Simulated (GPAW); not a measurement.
# V K-edge XANES of VInO4 (Cmcm), part 2 of 3

How does the V K edge of VInO4 (Cmcm) move when the bonds are compressed or stretched?

GPAW 26.7.0; X-ray absorption from dipole matrix elements to empty bands, plane-wave PAW LDA+U.

So far. Step 2 (The field without a hole): The mesh shows a gap of 3.25 eV, so the hole is first treated in a charged cell, without the excited electron.

### 4. Spectrum with FCH, V atom 3

The holes are 5.2 Å apart. In GPAW the data set carries the hole's charge, so charge=0 means a charged cell and charge=-1 a neutral one. The excited electron is left out and a uniform background balances the charge. After the field has converged, empty bands are computed with the density fixed and the dipole matrix elements are summed.

The absorber has 2 O at 1.67 Å and 2 O at 1.79 Å (distorted tetrahedral, site symmetry m2m).

xas.py reads:

```python
import numpy as np
from ase import Atoms
from ase.parallel import parprint, paropen
from gpaw import GPAW, PW, FermiDirac, Mixer, MixerDif, setup_paths
from gpaw.test import gen
setup_paths.insert(0, '.')
gen('V', name='fch1s', xcname='LDA', corehole=(1, 0, 1), write_xml=True)
from gpaw.mpi import world
world.barrier()

atoms = Atoms('In2V2O8',
    cell=[[2.8825, -4.271, 0],
     [2.8825, 4.271, 0],
     [0, 0, 6.592]],
    scaled_positions=[[0, 0, 0.5],
     [0, 0, 0],
     [0.36258, 0.63742, 0.75],
     [0.63742, 0.36258, 0.25],
     [0.262, 0.2194, 0.25],
     [0.738, 0.7806, 0.75],
     [0.2194, 0.262, 0.75],
     [0.7806, 0.738, 0.25],
     [0.7497, 0.2503, 0.4566],
     [0.2503, 0.7497, 0.9566],
     [0.2503, 0.7497, 0.5434],
     [0.7497, 0.2503, 0.0434]],
    magmoms=[0.0, 0.0, 2.0, -2.0, 0.0, 0.0, 0.0, 0.0, 0.0, 0.0, 0.0, 0.0],
    pbc=True)
atoms.calc = calc = GPAW(legacy_gpaw=True, mode=PW(500, force_complex_dtype=True), xc='LDA', setups={'V': ':d,4', 2: 'fch1s:d,4'},
    kpts={'size': (3, 3, 3), 'gamma': True}, occupations=FermiDirac(0.02),
    charge=0, mixer=MixerDif(0.05, 8, 50), maxiter=150,
    convergence={'density': 0.0001, 'eigenstates': 1e-6}, txt='scf.txt')
energy = atoms.get_potential_energy() + calc.get_reference_energy()
ef = calc.get_fermi_level()
out = dict(energy=energy, fermi=ef, forces=atoms.get_forces().tolist(), magmoms=atoms.get_magnetic_moments().tolist())
parprint(f'all-electron energy {energy:.4f} eV, Fermi level {ef:.4f} eV')
ev = np.array([[calc.get_eigenvalues(k, s) for k in range(len(calc.get_ibz_k_points()))] for s in range(calc.get_number_of_spins())])
out['homo'], out['lumo'], out['counts'] = ev[ev < ef].max(), ev[ev > ef].min(), sorted(set((ev < ef).sum((0, 2)).tolist()))
out['filled'] = (ev[:, 0] < ef).sum(1).tolist()

from ase.units import Ha
from gpaw.xas import dipole_matrix_elements
nb = int(calc.get_number_of_electrons() / 2) + 109
top, nb = nb, nb + 8 + nb // 12
nscf = calc.fixed_density(kpts={'size': (3, 3, 3), 'gamma': True}, nbands=nb,
    convergence={'bands': top, 'eigenstates': 5e-3}, maxiter=60, txt='nscf.txt')
cell = atoms.cell.array
ops = [cell.T @ U.T @ np.linalg.inv(cell.T) for U in nscf.wfs.kd.symmetry.op_scc]
filled = [50, 50]  # bands filled in the ground state, by spin
E = np.arange(-6, 34, 0.1)
fwhm = np.interp(E, [4, 25], [1.01, 3.5])
Y, X, zero, highest = 0, 0, 1e9, 1e9
for spin in range(nscf.get_number_of_spins()):
    wfs = nscf.wfs
    mine = wfs.bd.get_slice()  # this rank's bands
    A = dipole_matrix_elements(wfs.setups[2])
    eps = np.zeros((wfs.kd.nibzkpts, nb))
    d = np.zeros((3, A.shape[1], wfs.kd.nibzkpts, nb), complex)
    for kpt in wfs.kpt_u:
        if kpt.s == spin and 2 in kpt.P_ani:
            eps[kpt.k, mine] = kpt.eps_n * Ha
            d[:, :, kpt.k, mine] = (kpt.weight * wfs.nspins / 2) ** 0.5 * np.inner(A, kpt.P_ani[2])
    world.sum(eps)
    world.sum(d)
    T = np.einsum('amkn,bmkn->abkn', d, d.conj()).real
    T = sum(np.einsum('ai,ijkn,bj->abkn', R, T, R) for R in ops) / len(ops)
    empty = np.ones_like(eps, bool) & (np.arange(nb) >= filled[spin])
    zero, highest = min(zero, eps[empty].min()), min(highest, eps[:, top - 1].min())
    lines = [(eps, T, empty)] if spin == 0 else lines + [(eps, T, empty)]
for eps, T, empty in lines:
    f = np.einsum('aakn->akn', T).reshape(3, -1)
    x = eps.ravel() - zero
    w = np.interp(x, E, fwhm) / 2.35482
    g = np.exp(-0.5 * ((E[:, None] - x) / w) ** 2) / (w * (2 * np.pi) ** 0.5)
    Y = Y + (f * empty.ravel()) @ g.T
    X = X + (f * ~empty.ravel()) @ g.T
out.update(E=E.round(2).tolist(), xas=Y.tolist(), xes=X.tolist(), zero=zero, valid=highest - zero, nk=len(eps), nb=nb)
for i in range(0, len(E), 10):
    parprint(f'{E[i]:7.2f}', *(f'{v:10.3e}' for v in Y[:, i]))
import json
with paropen('out.json', 'w') as f:
    json.dump(out, f)
```

Run with:

```console
> OMP_NUM_THREADS=1 mpirun -n 4 gpaw python xas.py
```

Numbers of over 12 decimals in the logs are rounded to 6 here.

The log of the run:

```text
Input parameters:
  convergence: {density: 0.0001,
                eigenstates: 1e-06}
  kpts: {gamma: True,
         size: (3, 3, 3)}
  maxiter: 150
  mixer: {backend: pulay,
          beta: 0.05,
          method: difference,
          nmaxold: 8,
          weight: 50}
  mode: {ecut: 500.0,
         force_complex_dtype: True,
         name: pw}
  occupations: {fixmagmom: False,
                name: fermi-dirac,
                width: 0.02}
  setups: {2: fch1s:d,4,
           V: :d,4}

Initialize ...

[... PAW data sets ...]

Reference energy: -381943.705983  # eV

Spin-polarized calculation.
Initial magnetic moment: 0.000000

[... convergence settings ...]
Symmetries present (total): 2
  [... symmetry matrices ...]

27 k-points: 3 x 3 x 3 Monkhorst-Pack grid
10 k-points in the irreducible part of the Brillouin zone
       k-points in crystal coordinates                weights
   0:     0.00000000    0.00000000    0.00000000          1/27
   1:     0.00000000    0.00000000    0.33333333          2/27
   2:     0.33333333   -0.33333333   -0.33333333          2/27
   3:     0.33333333   -0.33333333    0.00000000          2/27
   4:     0.33333333   -0.33333333    0.33333333          2/27
   5:     0.33333333    0.00000000   -0.33333333          4/27
   6:     0.33333333    0.00000000    0.00000000          4/27
   7:     0.33333333    0.00000000    0.33333333          4/27
   8:     0.33333333    0.33333333    0.00000000          2/27
   9:     0.33333333    0.33333333    0.33333333          4/27

Wave functions: Plane wave expansion
  Cutoff energy: 500.000 eV
  Number of coefficients (min, max): 4094, 4145
  Pulay-stress correction: 0.000000 eV/Ang^3 (de/decut=0.000000)
  Using FFTW library
  Wavefunction extrapolation:
    Improved wavefunction reuse through dual PAW basis

Occupation numbers: Fermi-Dirac:
  width: 0.0200  # eV

Eigensolver
   Davidson(niter=2)

Densities:
  Coarse grid: 27*27*35 grid
  Fine grid: 54*54*70 grid
  Total Charge: 1.000000

Density mixing:
  Method: difference
  Backend: pulay
  Linear mixing parameter: 0.05
  old densities: 8
  Width of damping distribution: 1.1
  Damping of long wavelength oscillations: 50

[... Hamiltonian set-up ...]
Number of atoms: 12
Number of atomic orbitals: 76
Number of bands in calculation: 64
Number of valence electrons: 100
Bands to converge: occupied

... initialized

Initializing position-dependent things.

Density initialized from atomic densities
Creating initial wave functions:
  64 bands from LCAO basis set

                 O

                V
            O    O  O

         In
              O
            O      O
               V
         In
              O

Atomic positions and initial magnetic moments

Positions:
   0 In     0.000000    0.000000    3.296000    ( 0.0000,  0.0000,  0.0000)
   1 In     0.000000    0.000000    0.000000    ( 0.0000,  0.0000,  0.0000)
   2 V      2.882500    1.173842    4.944000    ( 0.0000,  0.0000,  2.0000)
   3 V      2.882500   -1.173842    1.648000    ( 0.0000,  0.0000, -2.0000)
   4 O      1.387636   -0.181945    1.648000    ( 0.0000,  0.0000,  0.0000)
   5 O      4.377364    0.181945    4.944000    ( 0.0000,  0.0000,  0.0000)
   6 O      1.387636    0.181945    4.944000    ( 0.0000,  0.0000,  0.0000)
   7 O      4.377364   -0.181945    1.648000    ( 0.0000,  0.0000,  0.0000)
   8 O      2.882500   -2.132937    3.009907    ( 0.0000,  0.0000,  0.0000)
   9 O      2.882500    2.132937    6.305907    ( 0.0000,  0.0000,  0.0000)
  10 O      2.882500    2.132937    3.582093    ( 0.0000,  0.0000,  0.0000)
  11 O      2.882500   -2.132937    0.286093    ( 0.0000,  0.0000,  0.0000)

Unit cell:
           periodic     x           y           z      points  spacing
  1. axis:    yes    2.882500   -4.271000    0.000000    27     0.1770
  2. axis:    yes    2.882500    4.271000    0.000000    27     0.1770
[...]
Dipole moment: (-0.000000, 0.549186, 0.290024) |e|*Ang

Total magnetic moment: (0.000000, 0.000000, -0.000001)
Local magnetic moments:
   0 In ( 0.000000,  0.000000,  0.000166)
   1 In ( 0.000000,  0.000000,  0.000166)
   2 V  ( 0.000000,  0.000000, -0.046431)
   3 V  ( 0.000000,  0.000000, -0.000461)
   4 O  ( 0.000000,  0.000000,  0.000524)
   5 O  ( 0.000000,  0.000000,  0.005010)
   6 O  ( 0.000000,  0.000000,  0.005010)
   7 O  ( 0.000000,  0.000000,  0.000524)
   8 O  ( 0.000000,  0.000000,  0.000935)
   9 O  ( 0.000000,  0.000000,  0.009238)
  10 O  ( 0.000000,  0.000000,  0.009240)
  11 O  ( 0.000000,  0.000000,  0.000935)

Energy contributions relative to reference atoms: (reference = -381943.705983)

Kinetic:        +44.908233
Potential:      -71.705093
External:        +0.000000
XC:             -97.673084
Entropy (-ST):   -0.000000
Local:           -0.397243
SIC:             +0.000000
--------------------------
Free energy:   -124.867186
Extrapolated:  -124.867186

Spin contamination: 0.107728 electrons
Showing only first 2 kpts
                      Up                     Down
 Kpt  Band  Eigenvalues  Occupancy  Eigenvalues  Occupancy
  0    48      1.68884    1.00000      1.68545    1.00000
  0    49      2.39212    1.00000      2.39390    1.00000
  0    50      3.60760    0.00000      3.53796    0.00000
  0    51      4.02923    0.00000      3.96108    0.00000

  1    48      1.54080    1.00000      1.54042    1.00000
  1    49      2.36869    1.00000      2.36996    1.00000
  1    50      3.64345    0.00000      3.57502    0.00000
  1    51      4.01503    0.00000      3.94576    0.00000

Fermi level: 2.88005

Gap: 1.144 eV
Transition (v -> c):
  (s=1, k=0, n=49, [0.00, 0.00, 0.00]) -> (s=1, k=0, n=50, [0.00, 0.00, 0.00])
No difference between direct/indirect transitions

Forces in eV/Ang:
  0 In    0.00000    0.90696   -1.32129
  1 In    0.00000    0.90696    1.32129
  2 V     0.00000    0.91388   -0.00018
  3 V     0.00000   -0.45423    0.00013
  4 O    -0.00027   -0.30576    0.00735
  5 O    -2.09028    1.31692   -0.00785
  6 O     2.09028    1.31692   -0.00785
  7 O     0.00027   -0.30576    0.00735
  8 O     0.00000   -0.05948   -0.22122
  9 O     0.00000   -2.06920   -2.72460
 10 O     0.00000   -2.06950    2.71633
 11 O     0.00000   -0.05961    0.22886
Scalar-relativistic atomic LDA calculation for V (Vanadium, Z=23)
Core hole in 1s state (1s occupation: 1.0)
600 radial gridpoints.
|------------------------------------------------|
|------------------------------------------------|
[... the atom generator's iteration count ...]

Energy contributions:
-------------------------
Kinetic:     +750.608739
XC:           -36.844539
Potential:  -1459.196966
-------------------------
Total:       -745.432766

state      eigenvalue         ekin         rmax
-----------------------------------------------
1s^1.0 :  -206.473911   263.557363        0.043
2s^2.0 :   -24.503819    48.632019        0.249
2p^6.0 :   -21.271079    48.400814        0.199
3s^2.0 :    -3.276604    10.610277        0.785
3p^6.0 :    -2.317330     9.448682        0.792
3d^3.0 :    -0.719610     6.168524        0.788
4s^2.0 :    -0.480533     1.482120        2.397
4p^0.0 :    -0.308007     1.047701        2.838
-----------------------------------------------
(units: Bohr and Hartree)

Generating PAW setup
Kinetic energy of the core from tauc = 654.938161
Cutoffs:
rc(s)=2.370
rc(p)=2.420
rc(d)=2.210
rc(vbar)=2.310
rc(comp)=2.240
rc(nct)=2.420

Kinetic energy of the core states: 651.226283
Charge: 1.0
Core electrons: 9.0
Valence electrons: 13.0
Pseudo-core charge: 0.000000
Shape function alpha=1.993
Pseudo-electron charge 3.988758
state    eigenvalue         norm
--------------------------------
3s(2) :    -3.276604     0.174624
4s(2) :    -0.480533     1.042241
3p(6) :    -2.317330     0.114792
4p(0) :    -0.308007     0.997174
3d(3) :    -0.719610     0.288758
*d    :     0.280390
--------------------------------

Diagonalizing with gridspacing h=0.050

state   all-electron     PAW
-------------------------------
3s:      -3.276604    -3.276952
3p:      -2.317330    -2.318136
3d:      -0.719610    -0.720213
*f:                   -0.024991
-------------------------------
all-electron energy -382068.5732 eV, Fermi level 2.8801 eV
  -6.00  1.928e-52  1.301e-51  3.823e-52
  -5.00  2.295e-39  1.486e-38  5.034e-39
  -4.00  1.256e-28  7.734e-28  3.089e-28
  -3.00  3.220e-20  1.863e-19  8.963e-20
  -2.00  3.950e-14  2.118e-13  1.243e-13
  -1.00  2.630e-10  1.189e-09  8.283e-10
  -0.00  5.572e-08  8.614e-08  3.240e-08
[...]
31.00  9.368e-07  7.923e-07  7.518e-07
  32.00  1.011e-06  8.663e-07  7.841e-07
  33.00  1.062e-06  9.467e-07  8.907e-07
[key lines of the parts left out:]
Converged after 21 iterations.
```

It took 2.3 min on 4 MPI ranks of Arm Neoverse V1, shared host; peak memory 0.4 GiB.

The V K spectrum, V atom 3, full core hole (charged cell) (energy from the lowest empty level; intensity scaled to a mean of 1 over the first 20 eV; polarised curves are means over the symmetry-equivalent atoms):

```csv
E (eV),isotropic,ε ∥ x,ε ∥ y,ε ∥ z
-2.0,0.00,0.00,0.00,0.00
-0.5,0.02,0.01,0.03,0.02
1.0,2.18,1.38,2.48,2.68
2.5,0.38,0.15,0.32,0.66
4.0,0.11,0.10,0.11,0.12
5.5,0.29,0.20,0.18,0.50
7.0,0.11,0.10,0.12,0.11
8.5,0.42,0.41,0.46,0.39
10.0,0.51,0.51,0.65,0.36
11.5,0.72,0.83,0.84,0.50
13.0,0.93,1.27,1.03,0.48
14.5,1.26,1.54,1.37,0.87
16.0,1.35,1.18,1.53,1.35
17.5,1.91,1.95,1.64,2.13
19.0,2.42,2.87,2.35,2.06
20.5,2.42,3.32,2.54,1.40
22.0,1.92,2.63,1.84,1.28
23.5,1.57,1.81,1.46,1.44
25.0,1.43,1.30,1.43,1.55
26.5,1.49,1.15,1.52,1.78
28.0,1.51,1.25,1.52,1.75
29.5,1.48,1.49,1.44,1.51
31.0,1.57,1.78,1.50,1.42
```

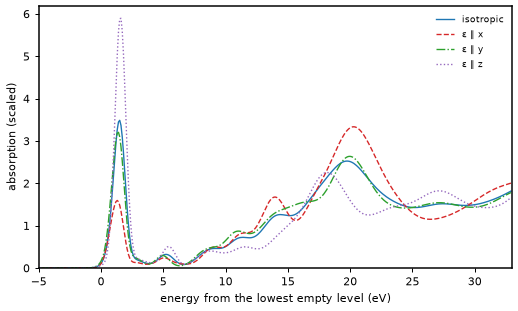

The V K edge, V atom 3, full core hole (charged cell): main maxima at 1.5, 5.2 and 19.7 eV.

Main maxima below 30 eV (height): 1.5 eV (3.49), 5.2 eV (0.32) and 19.7 eV (2.52). A K edge sees empty p states, which here mix into the lowest empty bands, so that weight starts at the zero.

The hole costs E(hole) − E(ground) = 5444.72 eV, and the lowest empty level of the hole cell on the spectrum's mesh lies at 3.54 eV, which puts the zero at 5448.25 eV. The tabulated edge of the element is 5465 eV. The functional and the charged cell's background leave an error in such absolute values: in the free atom LDA prices this hole 14.0 eV below PBE (computed apart), and PBE is itself good to a few eV.

### 5. Cell without a hole, the energy reference

The cell changes for the next run, so it gets a reference energy of its own.

The cell differs from the one that the last finished run ended in (a 5.153 → 4.993 Å, b 5.153 → 4.993 Å, c 6.592 → 6.388 Å).

scf.py reads:

```python
import numpy as np
from ase import Atoms
from ase.parallel import parprint, paropen
from gpaw import GPAW, PW, FermiDirac, Mixer, MixerDif, setup_paths
from gpaw.test import gen
setup_paths.insert(0, '.')
gen('V', name='nch1s', xcname='LDA', corehole=(1, 0, 0), write_xml=True)
from gpaw.mpi import world
world.barrier()

atoms = Atoms('In2V2O8',
    cell=[[2.7932927, -4.13882155, 0],
     [2.7932927, 4.13882155, 0],
     [0, 0, 6.3879915]],
    scaled_positions=[[0, 0, 0.5],
     [0, 0, 0],
     [0.36258, 0.63742, 0.75],
     [0.63742, 0.36258, 0.25],
     [0.262, 0.2194, 0.25],
     [0.738, 0.7806, 0.75],
     [0.2194, 0.262, 0.75],
     [0.7806, 0.738, 0.25],
     [0.7497, 0.2503, 0.4566],
     [0.2503, 0.7497, 0.9566],
     [0.2503, 0.7497, 0.5434],
     [0.7497, 0.2503, 0.0434]],
    magmoms=[0.0, 0.0, 2.0, -2.0, 0.0, 0.0, 0.0, 0.0, 0.0, 0.0, 0.0, 0.0],
    pbc=True)
atoms.calc = calc = GPAW(legacy_gpaw=True, mode=PW(500, force_complex_dtype=True), xc='LDA', setups={'V': ':d,4', 2: 'nch1s:d,4'},
    kpts={'size': (3, 3, 3), 'gamma': True}, occupations=FermiDirac(0.02),
    charge=0, mixer=MixerDif(0.05, 8, 50), maxiter=150,
    convergence={'density': 0.0001, 'eigenstates': 1e-6}, txt='scf.txt')
energy = atoms.get_potential_energy() + calc.get_reference_energy()
ef = calc.get_fermi_level()
out = dict(energy=energy, fermi=ef, forces=atoms.get_forces().tolist(), magmoms=atoms.get_magnetic_moments().tolist())
parprint(f'all-electron energy {energy:.4f} eV, Fermi level {ef:.4f} eV')
ev = np.array([[calc.get_eigenvalues(k, s) for k in range(len(calc.get_ibz_k_points()))] for s in range(calc.get_number_of_spins())])
out['homo'], out['lumo'], out['counts'] = ev[ev < ef].max(), ev[ev > ef].min(), sorted(set((ev < ef).sum((0, 2)).tolist()))
out['filled'] = (ev[:, 0] < ef).sum(1).tolist()
import json
with paropen('out.json', 'w') as f:
    json.dump(out, f)
```

Run with:

```console
> OMP_NUM_THREADS=1 mpirun -n 4 gpaw python scf.py
```

The log of the run:

```text
Input parameters:
  convergence: {density: 0.0001,
                eigenstates: 1e-06}
  kpts: {gamma: True,
         size: (3, 3, 3)}
  maxiter: 150
  mixer: {backend: pulay,
          beta: 0.05,
          method: difference,
          nmaxold: 8,
          weight: 50}
  mode: {ecut: 500.0,
         force_complex_dtype: True,
         name: pw}
  occupations: {fixmagmom: False,
                name: fermi-dirac,
[...]
4s(2) :    -0.178072     1.003464
3p(6) :    -1.615533     0.171625
4p(0) :    -0.056085     0.989693
3d(3) :    -0.197746     0.439587
*d    :     0.802254
--------------------------------

Diagonalizing with gridspacing h=0.050

state   all-electron     PAW
-------------------------------
3s:      -2.565793    -2.566150
3p:      -1.615533    -1.616425
3d:      -0.197746    -0.198316
*f:                    0.067119
-------------------------------
all-electron energy -387513.0871 eV, Fermi level 5.6832 eV
[key lines of the parts left out:]
Converged after 32 iterations.
Dipole moment: (0.000000, -0.000000, 0.000000) |e|*Ang
Free energy:    -86.038084
Fermi level: 5.68316
```

The job ended after 86 s (4 MPI ranks; peak memory 0.3 GiB; 5.7 min of CPU time).

Reference energy: -387513.087 eV with the cores included.

### 6. Spectrum with FCH, V atom 3

Shorter bonds are expected to push antibonding states and scattering resonances up, and longer ones down; the cell is scaled to test that.

Changed against the first core-hole run: volume scale from 1 to 0.91.

Changes to xas.py since step 4:

```diff
@@ -11,5 +11,5 @@
 atoms = Atoms('In2V2O8',
-    cell=[[2.8825, -4.271, 0],
-     [2.8825, 4.271, 0],
-     [0, 0, 6.592]],
+    cell=[[2.7932927, -4.13882155, 0],
+     [2.7932927, 4.13882155, 0],
+     [0, 0, 6.3879915]],
     scaled_positions=[[0, 0, 0.5],
@@ -42,5 +42,5 @@
 from gpaw.xas import dipole_matrix_elements
-nb = int(calc.get_number_of_electrons() / 2) + 109
+nb = int(calc.get_number_of_electrons() / 2) + 101
 top, nb = nb, nb + 8 + nb // 12
-nscf = calc.fixed_density(kpts={'size': (3, 3, 3), 'gamma': True}, nbands=nb,
+nscf = calc.fixed_density(kpts={'size': (4, 4, 3), 'gamma': True}, nbands=nb,
     convergence={'bands': top, 'eigenstates': 5e-3}, maxiter=60, txt='nscf.txt')
```

Run with:

```console
> OMP_NUM_THREADS=1 mpirun -n 4 gpaw python xas.py
```

The log of the run:

```text
Input parameters:
  convergence: {density: 0.0001,
                eigenstates: 1e-06}
  kpts: {gamma: True,
         size: (3, 3, 3)}
  maxiter: 150
  mixer: {backend: pulay,
          beta: 0.05,
          method: difference,
          nmaxold: 8,
          weight: 50}
  mode: {ecut: 500.0,
         force_complex_dtype: True,
         name: pw}
  occupations: {fixmagmom: False,
                name: fermi-dirac,
[...]
3s:      -3.276604    -3.276952
3p:      -2.317330    -2.318136
3d:      -0.719610    -0.720213
*f:                   -0.024991
-------------------------------
all-electron energy -382069.7953 eV, Fermi level 4.2191 eV
  -6.00  2.705e-53  1.028e-51  2.148e-52
  -5.00  4.832e-40  1.243e-38  3.379e-39
  -4.00  3.985e-29  6.996e-28  2.407e-28
  -3.00  1.534e-20  1.866e-19  7.855e-20
[...]
32.00  8.547e-07  7.719e-07  7.028e-07
  33.00  9.913e-07  8.106e-07  7.008e-07
[key lines of the parts left out:]
Converged after 20 iterations.
Dipole moment: (0.000000, 0.536169, 0.285318) |e|*Ang
Free energy:   -126.089269
Fermi level: 4.21907
```

It took 2.6 min on 4 MPI ranks; peak memory 0.55 GiB; 11 min of CPU time.

| E (eV) | first run | this run |
| --- | --- | --- |
| -2.0 | 0.00 | 0.00 |
| -1.0 | 0.00 | 0.00 |
| 0.0 | 0.11 | 0.10 |
| 1.0 | 2.18 | 1.96 |
| 2.0 | 1.82 | 3.54 |
| 3.0 | 0.18 | 0.21 |
| 4.0 | 0.11 | 0.11 |
| 5.0 | 0.30 | 0.19 |
| 6.0 | 0.17 | 0.36 |
| 7.0 | 0.11 | 0.15 |
| 8.0 | 0.32 | 0.23 |
| 9.0 | 0.46 | 0.43 |
| 10.0 | 0.51 | 0.48 |
| 11.0 | 0.70 | 0.60 |
| 12.0 | 0.71 | 0.68 |
| 13.0 | 0.93 | 0.78 |
| 14.0 | 1.24 | 1.06 |
| 15.0 | 1.24 | 1.15 |
| 16.0 | 1.35 | 1.18 |
| 17.0 | 1.71 | 1.48 |
| 18.0 | 2.09 | 1.88 |
| 19.0 | 2.42 | 2.23 |
| 20.0 | 2.51 | 2.56 |
| 21.0 | 2.27 | 2.67 |
| 22.0 | 1.92 | 2.41 |
| 23.0 | 1.66 | 2.02 |
| 24.0 | 1.50 | 1.74 |
| 25.0 | 1.43 | 1.59 |
| 26.0 | 1.45 | 1.53 |
| 27.0 | 1.51 | 1.51 |
| 28.0 | 1.51 | 1.54 |
| 29.0 | 1.48 | 1.55 |
| 30.0 | 1.49 | 1.54 |
| 31.0 | 1.57 | 1.54 |
| 32.0 | 1.68 | 1.61 |

This run also has another mesh (4×4×3 against 3×3×3), so part of the 22 % r.m.s. difference comes from the mesh. The highest intensity below 24 eV goes from 1.5 eV (3.49) to 1.7 eV (4.61).

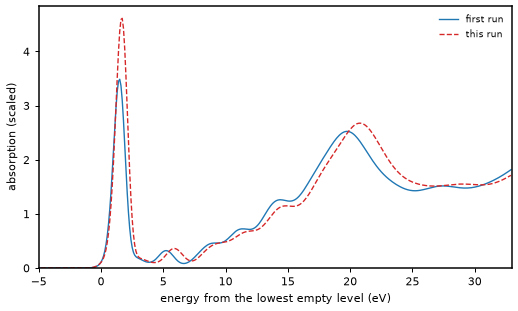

The effect of the change (volume scale from 1 to 0.91).

The photon energy of the zero moves by -0.21 eV.

(Continued in part 3 of 3.)

[Banner, clock and machine lines of the logs are left out without a mark of their own.]

[Logs are printed without paths, hosts, clocks, repeated set-up lines and the standing remarks that a program may print on its own settings, such as how far it seeks lower states.]

[Hosts, paths, dates, database ids (printed as entryN), source tags and the programs' standing remarks are cut or masked in the printed files.]

[Lists of maxima count a maximum above −3 eV only where it reaches 4 % of the highest in the window and stands out from its surroundings by 2 % of it (1.5 % where it reaches 55 %); shoulders and weaker maxima are passed over, and of the rest the first, up to two pre-edge ones and the few strongest are named.]
